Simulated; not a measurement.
# Geometry relaxation of Al$_{7}$Cd$_{3}$S$_{12}$ (part 1 of 5)

The run: geometry relaxation of Al$_{7}$Cd$_{3}$S$_{12}$ (defect cell, 22 atoms in the cell). Method and program: DFT PBE, scalar-relativistic, plane waves, PAW, spin-polarised.

The structure derives from an entry of the Crystallography Open Database. It belongs to a series of runs on one base structure; here: Al interstitial, charge +0, atoms relaxed. Figures and captions count atoms from 1; the log counts them from 0 in places.

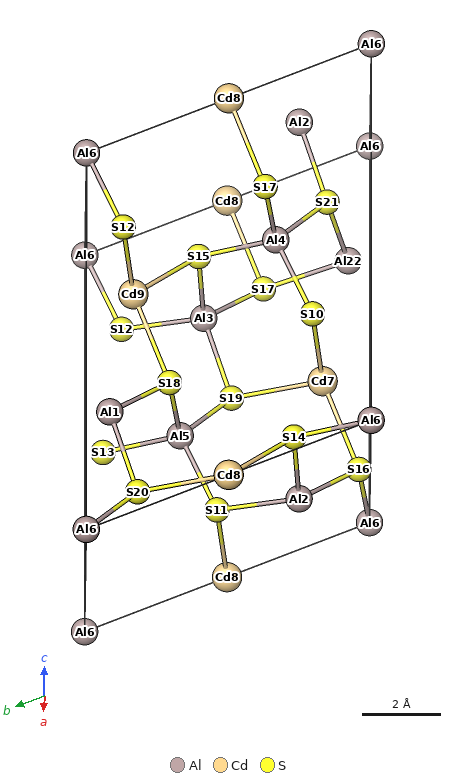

The structure as given in the input (ball-and-stick view of the cell of the calculation, seen at an oblique angle; atoms are numbered from 1 in the order of the input). Near neighbours in the crystal (not all of them lie inside the picture): Al has 4 S at 2.27 to 2.46 Å; Cd has 4 S at 2.57 Å; S has 2 Al at 2.27 to 2.28 Å and 1 Cd at 2.57 Å; S has 3 Al at 2.27 to 2.46 Å and 1 Cd at 2.57 Å.

Input:
```yaml
crystal:
  lattice:
    - [2.8175422817, 2.8175422817, -5.1369389241]
    - [5.6350845634, -5.6350845634, 0.0]
    - [-8.4526268451, -2.8175422817, -5.1369389241]
  atoms:
    - { symbol: Al, position: [0.1666666667, 0.9166666667, 0.3333333333] }
    - { symbol: Al, position: [0.5, 0.25, 1.0] }
    - { symbol: Al, position: [0.8333333333, 0.5833333333, 0.6666666667] }
    - { symbol: Al, position: [0.3333333333, 0.3333333333, 0.6666666667] }
    - { symbol: Al, position: [0.6666666667, 0.6666666667, 0.3333333333] }
    - { symbol: Al, position: [0.0, 1.0, 1.0] }
    - { symbol: Cd, position: [0.6666666667, 0.1666666667, 0.3333333333] }
    - { symbol: Cd, position: [0.0, 0.5, 0.0] }
    - { symbol: Cd, position: [0.3333333333, 0.8333333333, 0.6666666667] }
    - { symbol: S, position: [0.3070025331, 0.2045623936, 0.4253488631] }
    - { symbol: S, position: [0.6403358664, 0.5378957269, 0.0920155298] }
    - { symbol: S, position: [0.9736691997, 0.8712290603, 0.7586821964] }
    - { symbol: S, position: [0.8505070945, 0.9367231581, 0.4171415093] }
    - { symbol: S, position: [0.1838404279, 0.2700564914, 0.083808176] }
    - { symbol: S, position: [0.5171737612, 0.6033898248, 0.7504748427] }
    - { symbol: S, position: [0.6694659951, 0.0395547384, 0.062885401] }
    - { symbol: S, position: [0.0027993285, 0.3728880718, 0.7295520677] }
    - { symbol: S, position: [0.3361326618, 0.7062214051, 0.3962187343] }
    - { symbol: S, position: [0.8396910439, 0.4858263765, 0.4279575599] }
    - { symbol: S, position: [0.1730243773, 0.8191597099, 0.0946242266] }
    - { symbol: S, position: [0.5063577106, 0.1524930432, 0.7612908932] }
    - { symbol: Al, position: [0.8252462196, 0.0764019202, 0.6702298268], spin: 1.0 }
basis:
  ecutwfc: 420
  xc_grid: 2
kpoints:
  mp_grid: { grid: [2, 2, 2], shift: [0.5, 0.5, 0.5] }
hamiltonian:
  xc: pbe
scf:
  occupations: { method: gaussian, width: 0.02 }
output:
  forces: true
  stress: false
  eigenvalues: true
  populations: true
  write_density: true
  write_potential: true
  elf: true
  volumetric_format: npy
magnetization:
  spin_polarized: true
relax:
  adjacent_minimum: "off"
  f_tol: 0.02
  max_steps: 60
```

Hardware: 4 threads of Arm Neoverse V1, 24 GiB of memory available, shared host.

Run as:
```bash
dft run input.yaml --threads 4 --pin off --max-ram 8192MiB --backend cpu --events-out ev --progress --plain --runs-dir out
```

What the program printed:
```
Engine: dft, aarch64-unknown-linux-gnu
Pseudopotentials: kind: paw
Pseudopotential: Al, paw, valence charge 3, recommended cutoff 420 eV (normal), Al.paw
Pseudopotential: Cd, paw, valence charge 20, recommended cutoff 420 eV (normal), Cd.paw
Pseudopotential: S, paw, valence charge 6, recommended cutoff 420 eV (normal), S.paw
Functional definition: PBE
  parameter kappa = 0.804
  parameter beta = 0.06672455060314922
  exchange = pbe_x(kappa = kappa, mu = beta*pi^2/3)
  correlation = pbe_c(beta = beta)
Crystal: 22 atoms, lattice volume = 489.358 Å³
Basis set: ecut = 420 eV, 9571 PW (Γ), exchange–correlation on 90×108×144 points (8 copies of the dense FFT grid, shifted against one another)
Bands: 99, of which v1, the nominal top of the filled ones, is band 77 counted from 1 (76 counted from 0)
Symmetry: 1 space group operations
Space group: P1 (ITA 1), of the structure as read, at distance tolerance 7.9e-5 Å
Magnetic group: BNS 1.1 (UNI 1), of the structure as read, at distance tolerance 7.9e-5 Å
k-points: 4 of 8 (time reversal used)
Non-local potential: Al, projectors of the file, l = 0: 2, l = 1: 2, l = 2: 1
Non-local potential: Cd, projectors of the file, l = 0: 3, l = 1: 2, l = 2: 2, l = 3: 1
Non-local potential: S, projectors of the file, l = 0: 2, l = 1: 2, l = 2: 2
PAW form: soft (Blöchl's): semilocal exchange-correlation on the pseudo side does not see the compensation charge
PAW one-centre angular grid: Al, 110 points (default); XC on 64 Gauss nodes
PAW one-centre angular grid: Cd, 590 points (default); XC on 64 Gauss nodes
PAW one-centre angular grid: S, 110 points (default); XC on 64 Gauss nodes
Initial density: superposition of atomic densities (chi_scale 0.1, normalization cell, long waves kept (reshape's long-wave potential 0.09 eV rms))
Starting moments: Σ|m| = 1 μB on 1 of 22 sites
Initial wavefunctions: pseudopotential atomic-orbital guess
Functional: x = pbe(κ = 0.804, μ = 0.2195149727645171), c = pbe(β = 0.06672455060314922)
SCF iter   1: F=—  HF=-39369.299294 eV  |F-HF|=—  |Δ(HF+E_count)|=         —  Δρ=2.27e-2 (↑2.25e-2 ↓2.27e-2)  dr2=1.09e1  dr2_m=2.13e-2  M=0.667 μB ∫|m|=0.819 μB  β_m=0.30  ethr=3.10e-3  ⟨swp⟩=6.0  Hψ=3138  notcnv=0  defer=58
preconditioner: auto → Kerker (q_TF=auto, 2.248 Å⁻¹)  [metal: Δε(μ)=0.013 eV  Ē_g=10.800 eV  σ=0.020 eV  W_gap=0.35  n_scr=98 (ndim 8)  ℏωp=19.1 eV  f_vac=0.000  D(μ)=14.79/eV (n_scr^D=106)]
spin=Collinear: Kerker preconditioning applied to the charge; magnetization (m = ρ↑ − ρ↓) channel mixes plain (no charge-response kernel on spin).
SCF iter   2: F=—  HF=-39367.516365 eV  |F-HF|=—  |Δ(HF+E_count)|=    1.78e0  Δρ=1.48e-2 (↑1.46e-2 ↓1.48e-2)  dr2=4.78e0  dr2_m=1.26e-2  M=0.955 μB ∫|m|=1.015 μB  β_m=0.30  ethr=3.10e-3  ⟨swp⟩=2.0  Hψ=1388  notcnv=0  defer=111
SCF iter   3: F=—  HF=-39366.400375 eV  |F-HF|=—  |Δ(HF+E_count)|=    1.12e0  Δρ=6.46e-3 (↑6.22e-3 ↓6.46e-3)  dr2=7.34e-1  dr2_m=9.41e-3  M=1.000 μB ∫|m|=1.073 μB  β_m=0.30  ethr=3.10e-3  ⟨swp⟩=2.2  Hψ=1148  notcnv=0  defer=111
SCF iter   4: F=—  HF=-39366.322816 eV  |F-HF|=—  |Δ(HF+E_count)|=   7.76e-2  Δρ=2.39e-3 (↑2.25e-3 ↓2.39e-3)  dr2=1.00e-1  dr2_m=5.47e-3  M=1.000 μB ∫|m|=1.089 μB  β_m=0.30  ethr=4.80e-4  ⟨swp⟩=3.0  Hψ=1404  notcnv=0  defer=124
SCF iter   5: F=—  HF=-39366.339701 eV  |F-HF|=—  |Δ(HF+E_count)|=   1.69e-2  Δρ=1.46e-3 (↑1.46e-3 ↓1.44e-3)  dr2=3.39e-2  dr2_m=3.35e-3  M=1.000 μB ∫|m|=1.100 μB  β_m=0.30  ethr=6.56e-5  ⟨swp⟩=3.0  Hψ=1291  notcnv=0  defer=124
SCF iter   6: F=—  HF=-39366.359767 eV  |F-HF|=—  |Δ(HF+E_count)|=   2.01e-2  Δρ=8.45e-4 (↑8.45e-4 ↓7.96e-4)  dr2=6.74e-3  dr2_m=2.11e-3  M=1.000 μB ∫|m|=1.104 μB  β_m=0.30  ethr=2.21e-5  ⟨swp⟩=2.0  Hψ=1049  notcnv=0  defer=124
SCF iter   7: F=—  HF=-39366.365616 eV  |F-HF|=—  |Δ(HF+E_count)|=   5.85e-3  Δρ=6.42e-4 (↑6.42e-4 ↓6.19e-4)  dr2=3.93e-3  dr2_m=1.35e-3  M=1.001 μB ∫|m|=1.109 μB  β_m=0.30  ethr=4.40e-6  ⟨swp⟩=2.1  Hψ=980  notcnv=0  defer=124
Mixer restart at iter 7: flushing history
spin-set hold released at iteration 7 (site moments contracting): the magnetisation degrees of freedom join the quasi-Newton model from the next iteration; the mixer history was flushed
SCF iter   8: F=—  HF=-39366.368279 eV  |F-HF|=—  |Δ(HF+E_count)|=   2.66e-3  Δρ=5.10e-4 (↑5.10e-4 ↓4.96e-4)  dr2=3.03e-3  dr2_m=8.74e-4  M=1.001 μB ∫|m|=1.112 μB  β_m=0.61  ethr=2.57e-6  ⟨swp⟩=2.0  Hψ=958  notcnv=0  defer=124
SCF iter   9: F=—  HF=-39366.373502 eV  |F-HF|=—  |Δ(HF+E_count)|=   5.22e-3  Δρ=1.57e-4 (↑1.22e-4 ↓1.57e-4)  dr2=9.27e-4  dr2_m=5.28e-5  M=1.000 μB ∫|m|=1.122 μB  β_m=0.82  ethr=1.98e-6  ⟨swp⟩=3.0  Hψ=1251  notcnv=0  defer=124
SCF iter  10: F=—  HF=-39366.373936 eV  |F-HF|=—  |Δ(HF+E_count)|=   4.33e-4  Δρ=8.54e-5 (↑7.34e-5 ↓8.54e-5)  dr2=1.91e-4  dr2_m=1.73e-5  M=1.000 μB ∫|m|=1.115 μB  β_m=0.91  ethr=6.06e-7  ⟨swp⟩=2.1  Hψ=1200  notcnv=0  defer=124
SCF iter  11: F=—  HF=-39366.374081 eV  |F-HF|=—  |Δ(HF+E_count)|=   1.46e-4  Δρ=4.76e-5 (↑4.76e-5 ↓4.27e-5)  dr2=3.23e-5  dr2_m=5.65e-6  M=1.000 μB ∫|m|=1.105 μB  β_m=0.96  ethr=1.25e-7  ⟨swp⟩=2.8  Hψ=1280  notcnv=0  defer=124
SCF iter  12: F=—  HF=-39366.374129 eV  |F-HF|=—  |Δ(HF+E_count)|=   4.79e-5  Δρ=2.89e-5 (↑2.89e-5 ↓2.23e-5)  dr2=1.04e-5  dr2_m=2.01e-6  M=1.000 μB ∫|m|=1.098 μB  β_m=0.98  ethr=6.54e-9  ⟨swp⟩=19.4  Hψ=8072  notcnv=0
SCF iter  13: F=—  HF=-39366.374149 eV  |F-HF|=—  |Δ(HF+E_count)|=   2.01e-5  Δρ=1.67e-5 (↑1.22e-5 ↓1.67e-5)  dr2=3.44e-6  dr2_m=7.18e-7  M=1.000 μB ∫|m|=1.094 μB  β_m=0.99  ethr=6.54e-9  ⟨swp⟩=13.5  Hψ=5905  notcnv=0
SCF iter  14: F=—  HF=-39366.374159 eV  |F-HF|=—  |Δ(HF+E_count)|=   9.81e-6  Δρ=7.25e-6 (↑7.25e-6 ↓6.76e-6)  dr2=8.66e-7  dr2_m=1.65e-7  M=1.000 μB ∫|m|=1.091 μB  β_m=0.99  ethr=2.25e-9  ⟨swp⟩=13.4  Hψ=6061  notcnv=0
SCF iter  15: F=—  HF=-39366.374161 eV  |F-HF|=—  |Δ(HF+E_count)|=   2.30e-6  Δρ=4.90e-6 (↑4.15e-6 ↓4.90e-6)  dr2=2.60e-7  dr2_m=6.24e-8  M=1.000 μB ∫|m|=1.090 μB  β_m=1.00  ethr=5.66e-10  ⟨swp⟩=12.0  Hψ=5741  notcnv=0
SCF iter  16: F=-39366.374162 eV  HF=-39366.374162 eV  |F-HF|=1.40e-8  |Δ(HF+E_count)|=   1.06e-6  Δρ=2.41e-6 (↑2.41e-6 ↓2.26e-6)  dr2=8.05e-8  dr2_m=1.16e-8  M=1.000 μB ∫|m|=1.089 μB  ethr=1.70e-10  ⟨swp⟩=11.8  Hψ=5730  notcnv=0
SCF 1 converged in 16 iterations: F = -39366.374162 eV  dr2 = 8.05e-8
  greatest PAW one-centre occupation: 1.000 electrons in one spin orbital (limit 2), on the Cd atom at site 8 (counted from 0), in its partial waves of l = 0
relax step   1: F+E_penalty+E_count = -39366.37416242 eV  Δ(F+E_penalty+E_count) = +0.000e0 eV  max|allowed force component| = 6.859e-1 eV/Å  Δτ_max = 0.0000 Å  (16 SCF iters, dr2 threshold 1.00e-5 eV, accepted)
Initial density: handed on by an earlier stage of this run
Starting moments: Σ|m| = 1 μB on 1 of 22 sites; this step starts from the density that it was given
Initial wavefunctions: those handed on with the density
iter 1 solved again at ethr=1.46e-4 eV; its pass at ethr=3.10e-3 eV (dr2=2.24e-1 eV) is discarded
SCF iter   1: F=—  HF=-39366.786749 eV  |F-HF|=—  |Δ(HF+E_count)|=         —  Δρ=3.23e-3 (↑3.05e-3 ↓3.23e-3)  dr2=2.31e-1  dr2_m=1.49e-3  M=0.999 μB ∫|m|=1.053 μB  β_m=0.30  ethr=1.46e-4  ⟨swp⟩=1.2  Hψ=2794  notcnv=0  defer=121
preconditioner: auto → Resta (q_TF=auto, 2.248 Å⁻¹)  ε∞=4.5  [insulator: Δε(μ)=0.079 eV  Ē_g=10.197 eV  σ=0.020 eV  W_gap=0.99  n_scr=98 (ndim 8)  ℏωp=19.1 eV  f_vac=0.002  D(μ)=0.29/eV (n_scr^D=0)  ε∞_Penn≈4.5]
spin=Collinear: Resta preconditioning applied to the charge; magnetization (m = ρ↑ − ρ↓) channel mixes plain (no charge-response kernel on spin).
SCF iter   2: F=—  HF=-39366.757503 eV  |F-HF|=—  |Δ(HF+E_count)|=   2.92e-2  Δρ=2.22e-3 (↑2.05e-3 ↓2.22e-3)  dr2=8.87e-2  dr2_m=8.13e-4  M=1.000 μB ∫|m|=1.054 μB  β_m=0.55  ethr=1.46e-4  ⟨swp⟩=2.0  Hψ=711  notcnv=0  defer=121
SCF iter   3: F=—  HF=-39366.745532 eV  |F-HF|=—  |Δ(HF+E_count)|=   1.20e-2  Δρ=6.06e-4 (↑5.34e-4 ↓6.06e-4)  dr2=6.01e-3  dr2_m=1.64e-4  M=1.000 μB ∫|m|=1.051 μB  β_m=0.69  ethr=5.80e-5  ⟨swp⟩=2.8  Hψ=1161  notcnv=0  defer=122
SCF iter   4: F=—  HF=-39366.746408 eV  |F-HF|=—  |Δ(HF+E_count)|=   8.77e-4  Δρ=2.03e-4 (↑1.53e-4 ↓2.03e-4)  dr2=1.05e-3  dr2_m=5.52e-5  M=1.000 μB ∫|m|=1.048 μB  β_m=0.72  ethr=3.93e-6  ⟨swp⟩=2.0  Hψ=1095  notcnv=0  defer=122
SCF iter   5: F=—  HF=-39366.746761 eV  |F-HF|=—  |Δ(HF+E_count)|=   3.53e-4  Δρ=1.04e-4 (↑8.52e-5 ↓1.04e-4)  dr2=1.33e-4  dr2_m=2.44e-5  M=1.000 μB ∫|m|=1.047 μB  β_m=0.81  ethr=6.83e-7  ⟨swp⟩=2.0  Hψ=967  notcnv=0  defer=122
SCF iter   6: F=—  HF=-39366.746949 eV  |F-HF|=—  |Δ(HF+E_count)|=   1.88e-4  Δρ=7.46e-5 (↑4.59e-5 ↓7.46e-5)  dr2=4.43e-5  dr2_m=1.34e-5  M=1.000 μB ∫|m|=1.047 μB  β_m=0.91  ethr=8.71e-8  ⟨swp⟩=2.0  Hψ=1187  notcnv=0  defer=122
SCF iter   7: F=—  HF=-39366.747090 eV  |F-HF|=—  |Δ(HF+E_count)|=   1.41e-4  Δρ=3.85e-5 (↑3.04e-5 ↓3.85e-5)  dr2=7.76e-6  dr2_m=4.61e-6  M=1.000 μB ∫|m|=1.046 μB  β_m=0.95  ethr=1.92e-8  ⟨swp⟩=19.0  Hψ=7787  notcnv=0
iter 8 did not close the SCF: its close was put off for a magnetic moment that had not settled (scf_convergence_deferred on its scf_iter line)
SCF iter   8: F=-39366.747148 eV  HF=-39366.747143 eV  |F-HF|=4.84e-6  |Δ(HF+E_count)|=   5.25e-5  Δρ=2.45e-5 (↑2.16e-5 ↓2.45e-5)  dr2=4.38e-6  dr2_m=1.89e-6  M=1.000 μB ∫|m|=1.047 μB  β_m=0.98  ethr=5.07e-9  ⟨swp⟩=10.1  Hψ=6042  notcnv=0
iter 9 did not close the SCF: its close was put off for a magnetic moment that had not settled (scf_convergence_deferred on its scf_iter line)
SCF iter   9: F=-39366.747170 eV  HF=-39366.747169 eV  |F-HF|=9.17e-7  |Δ(HF+E_count)|=   2.63e-5  Δρ=1.41e-5 (↑1.41e-5 ↓1.22e-5)  dr2=1.53e-6  dr2_m=4.97e-7  M=1.000 μB ∫|m|=1.048 μB  β_m=0.99  ethr=2.86e-9  ⟨swp⟩=10.1  Hψ=5986  notcnv=0
iter 10 did not close the SCF: its close was put off for a magnetic moment that had not settled (scf_convergence_deferred on its scf_iter line)
SCF iter  10: F=-39366.747175 eV  HF=-39366.747175 eV  |F-HF|=4.53e-8  |Δ(HF+E_count)|=   6.24e-6  Δρ=6.75e-6 (↑6.75e-6 ↓6.25e-6)  dr2=4.77e-7  dr2_m=9.88e-8  M=1.000 μB ∫|m|=1.049 μB  β_m=0.99  ethr=1.00e-9  ⟨swp⟩=9.1  Hψ=5794  notcnv=0
SCF iter  11: F=-39366.747176 eV  HF=-39366.747176 eV  |F-HF|=1.66e-8  |Δ(HF+E_count)|=   8.91e-7  Δρ=2.93e-6 (↑2.93e-6 ↓2.58e-6)  dr2=1.34e-7  dr2_m=1.84e-8  M=1.000 μB ∫|m|=1.049 μB  ethr=3.12e-10  ⟨swp⟩=7.2  Hψ=5213  notcnv=0
SCF 2 converged in 11 iterations: F = -39366.747176 eV  dr2 = 1.34e-7
relax step   2: F+E_penalty+E_count = -39366.74717628 eV  Δ(F+E_penalty+E_count) = -3.730e-1 eV  max|allowed force component| = 6.194e-1 eV/Å  Δτ_max = 0.1180 Å  (11 SCF iters, dr2 threshold 2.94e-5 eV, accepted)
[... from here on the SCF iterations and repeated set-up lines of each step are left out, up to the last step ...]
SCF 3 converged in 59 iterations: F = -39367.150997 eV  dr2 = 4.44e-6
relax step   3: F+E_penalty+E_count = -39367.15099685 eV  Δ(F+E_penalty+E_count) = -4.038e-1 eV  max|allowed force component| = 8.667e-1 eV/Å  Δτ_max = 0.1920 Å  (59 SCF iters, dr2 threshold 2.40e-5 eV, accepted)
SCF 4 converged in 8 iterations: F = -39367.435908 eV  dr2 = 8.58e-8
relax step   4: F+E_penalty+E_count = -39367.43590781 eV  Δ(F+E_penalty+E_count) = -2.849e-1 eV  max|allowed force component| = 7.932e-1 eV/Å  Δτ_max = 0.1949 Å  (8 SCF iters, dr2 threshold 1.00e-4 eV, accepted)
SCF 5 converged in 7 iterations: F = -39367.697445 eV  dr2 = 1.94e-6
relax step   5: F+E_penalty+E_count = -39367.69744531 eV  Δ(F+E_penalty+E_count) = -2.615e-1 eV  max|allowed force component| = 5.829e-1 eV/Å  Δτ_max = 0.1946 Å  (7 SCF iters, dr2 threshold 1.00e-4 eV, accepted)
SCF 6 converged in 6 iterations: F = -39367.939573 eV  dr2 = 3.92e-6
relax step   6: F+E_penalty+E_count = -39367.93957321 eV  Δ(F+E_penalty+E_count) = -2.421e-1 eV  max|allowed force component| = 3.000e-1 eV/Å  Δτ_max = 0.1949 Å  (6 SCF iters, dr2 threshold 1.00e-4 eV, accepted)
SCF 7 converged in 7 iterations: F = -39368.023969 eV  dr2 = 9.40e-7
relax step   7: F+E_penalty+E_count = -39368.02396922 eV  Δ(F+E_penalty+E_count) = -8.440e-2 eV  max|allowed force component| = 5.383e-1 eV/Å  Δτ_max = 0.1658 Å  (7 SCF iters, dr2 threshold 2.38e-5 eV, accepted)
SCF 8 converged in 6 iterations: F = -39368.129902 eV  dr2 = 9.04e-7
relax step   8: F+E_penalty+E_count = -39368.12990194 eV  Δ(F+E_penalty+E_count) = -1.059e-1 eV  max|allowed force component| = 2.933e-1 eV/Å  Δτ_max = 0.0635 Å  (6 SCF iters, dr2 threshold 7.68e-5 eV, accepted)
SCF 9 converged in 7 iterations: F = -39368.196803 eV  dr2 = 8.36e-7
relax step   9: F+E_penalty+E_count = -39368.19680269 eV  Δ(F+E_penalty+E_count) = -6.690e-2 eV  max|allowed force component| = 1.149e-1 eV/Å  Δτ_max = 0.1953 Å  (7 SCF iters, dr2 threshold 2.55e-5 eV, accepted)
SCF 10 converged in 7 iterations: F = -39368.210764 eV  dr2 = 6.09e-8
relax step  10: F+E_penalty+E_count = -39368.21076389 eV  Δ(F+E_penalty+E_count) = -1.396e-2 eV  max|allowed force component| = 6.602e-2 eV/Å  Δτ_max = 0.0896 Å  (7 SCF iters, dr2 threshold 2.03e-6 eV, accepted)
SCF 11 converged in 7 iterations: F = -39368.217184 eV  dr2 = 4.38e-8
```

Cost: the PBE relaxation behind this (22 atoms in its input) took 14 min (wall time) on 4 threads of Arm Neoverse V1. The machine was shared with other jobs. The program was a development build.
